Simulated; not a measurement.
# Zr2N2: single-point calculation

Zr2N2, multiplicity 3, computed with UKS PBE0-D4/def2-TZVP.

The geometry comes from this level: PBE0-D4/def2-TZVP.

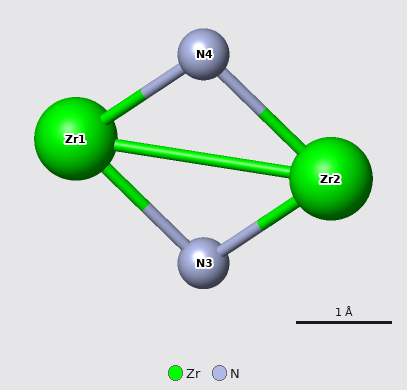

Fig. 1: The structure as given in the input (ball-and-stick view, seen at a tilt; atoms are numbered from 1 in the order of the input). Sticks mark near contacts. Bond lengths as drawn: N–Zr 1.91 Å and Zr–Zr 2.80 Å.

## Key numbers

| quantity | value |
| --- | --- |
| outcome | converged |
| total energy | −5538.3328 eV |
| mean-field energy | −5538.1876 eV |
| dispersion energy | −0.1452 eV |
| ⟨S²⟩ | 2.007 |
| SCF solution under orbital rotations | stable |
| HOMO (either spin) | −4.15 eV |
| LUMO (either spin) | −2.10 eV |
| hardware | 4 threads of Arm Neoverse V1, 23 GiB of memory available, shared host |
| wall time | 3.7 s (CPU time 14 s) |
| peak memory | 0.4 GiB |

## Input
```yaml
crystal:
  periodic: [false, false, false]
  atoms:
    - {symbol: Zr, position_ang: [0.134141, -0.278009, 1.364253]}
    - {symbol: Zr, position_ang: [-0.134281, 0.278083, -1.364223]}
    - {symbol: N, position_ang: [-0.649285, -1.115365, -0.163449]}
    - {symbol: N, position_ang: [0.649425, 1.115282, 0.163419]}
basis:
  gaussian: {orbitals: def2-TZVP, initial_orbitals: start.molden}
magnetization: {spin_polarized: true, initial_magnetization: 2}
hamiltonian: {xc: pbe0, dispersion: d4}
scf: {omitted_lower_state_checks: [starts]}
output: {orbitals: {seedname: orbitals}}
```

Launched with:
```bash
dft run in.yaml --threads 4 --pin off --events-out ev --progress --plain --max-ram 3916MiB
```

## Output
```
Functional definition: PBE0
  name "PBE0"
  cite "Adamo & Barone, J. Chem. Phys. 110, 6158 (1999) doi:10.1063/1.478522"
  cite "Perdew, Burke & Ernzerhof, Phys. Rev. Lett. 77, 3865 (1996) doi:10.1103/PhysRevLett.77.3865"
  parent pbe
  parameter a = 0.25
  parameter kappa = 0.804
  parameter beta = 0.06672455060314922
  exchange = (1 - a)*pbe_x(kappa = kappa, mu = beta*pi^2/3) + a*exact_x
  correlation = pbe_c(beta = beta)
these checks for a lower state are left out or cut short: starts
1108 factors; their error is unknown
mean field evaluation 1: about -5536.5840 eV, gradient 6.8e1 eV
mean field evaluation 2: about -5538.1196 eV, gradient 1.5e0 eV
mean field evaluation 4: about -5538.1875 eV, gradient 1.0e-1 eV
mean field evaluation 8: about -5538.1875 eV, gradient 1.5e-5 eV
mean field -5538.18753167 eV, -203.5246378705 hartree, gradient 1.4e-5 eV, S^2 2.007277; 0 other end points of the search recorded, 0 dependent functions left out
reference -5538.18756717 eV, -203.5246391750 hartree; 20, 18 occupied and 122, 124 virtual orbitals, 1108 factors
Total energy: -5538.33280009 eV, -203.5299763864 hartree
Checks for a lower state left out: starts
```

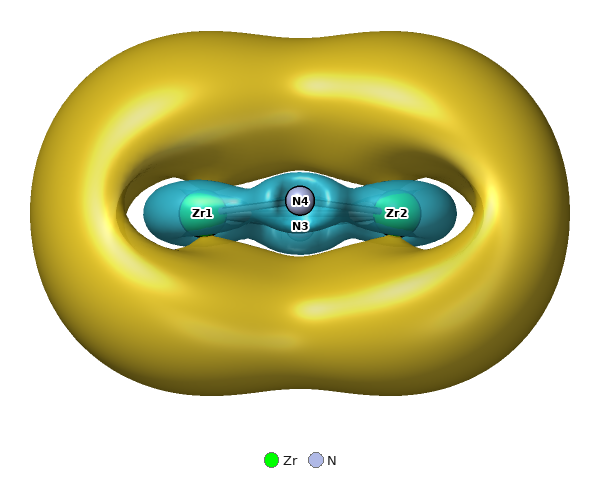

Fig. 2: One frontier orbital at ±0.06 Å⁻³ᐟ² (yellow and cyan are the two phases), seen from the side. The LUMO (β), at −2.10 eV. Its weight (Hirshfeld) is mainly on Zr1 (50 %) and Zr2 (50 %); it is symmetric in the molecular plane (σ or in-plane lone-pair type); it is gerade (even under inversion).

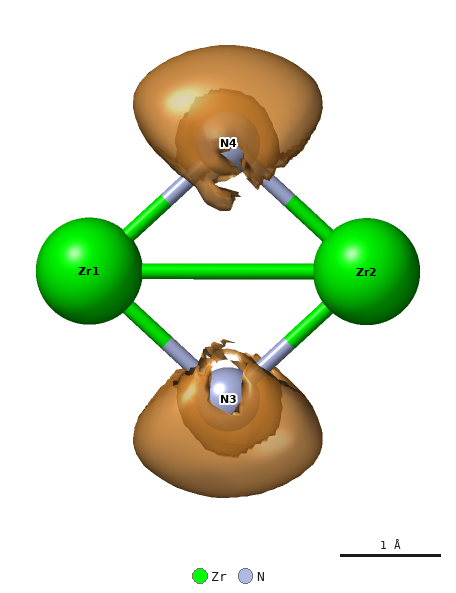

Fig. 3: Isosurface of the ELF at 0.8 (orange), seen face on. Core shells and regions of very low density are left out. Values along some short contacts: Zr–N (1.91 Å): the ELF peaks at about 0.80 in the valence shell of N, 0.6 Å from its nucleus, and drops to about 0.35 between the two atoms. Zr–Zr (2.80 Å): the ELF is about 0.20 at the midpoint.

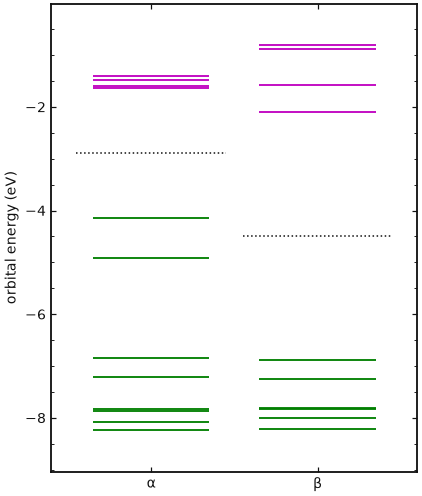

Fig. 4: Orbital energies near the frontier for α and β spins; the dotted line parts filled from empty levels, and levels within 0.02 eV of each other stand side by side. α: highest filled −4.15 eV, lowest empty −1.63 eV, 2.52 eV apart; β: highest filled −6.89 eV, lowest empty −2.10 eV, 4.79 eV apart.
